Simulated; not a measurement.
# Which axis? Three views of TiClO

TiClO (space group Pmmn, No. 59), with a = 3.258 Å, b = 3.994 Å and c = 8.638 Å. The picture shows the structure after relaxing cell and atoms with PBE.

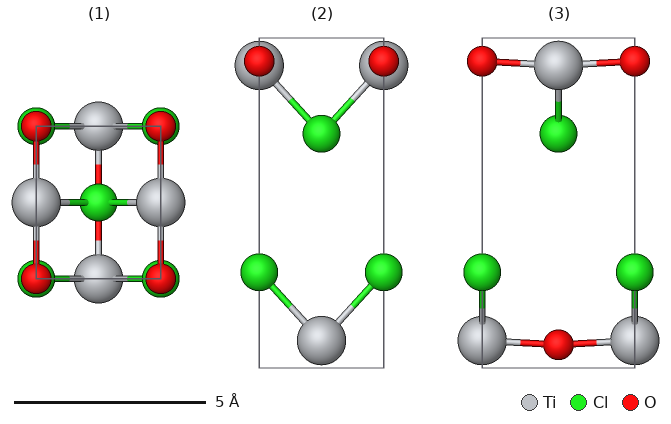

## Exercises

1. Panel (1) looks down which axis?
2. Panel (2) looks down which axis?
3. Panel (3) looks down which axis?

## Answers

1. Down c: its outline is spanned by a and b (3.26 by 3.99 Å), which the scale bar confirms.
2. Down b: its outline is spanned by a and c (3.26 by 8.64 Å), which the scale bar confirms.
3. Down a: its outline is spanned by b and c (3.99 by 8.64 Å), which the scale bar confirms.

Atoms that lie behind one another merge in such a view: the 14 balls drawn show at 9 places down a, 9 places down b and 9 places down c.

The relaxed cell's volume is 9.8 % larger than the measured one.

The run (cell relaxation, PBE, TiClO, 6 atoms, k-mesh 8×7×4, cutoff 420 eV) took 36 s on 4 threads of AMD EPYC 9B14 (Zen 4), shared host.
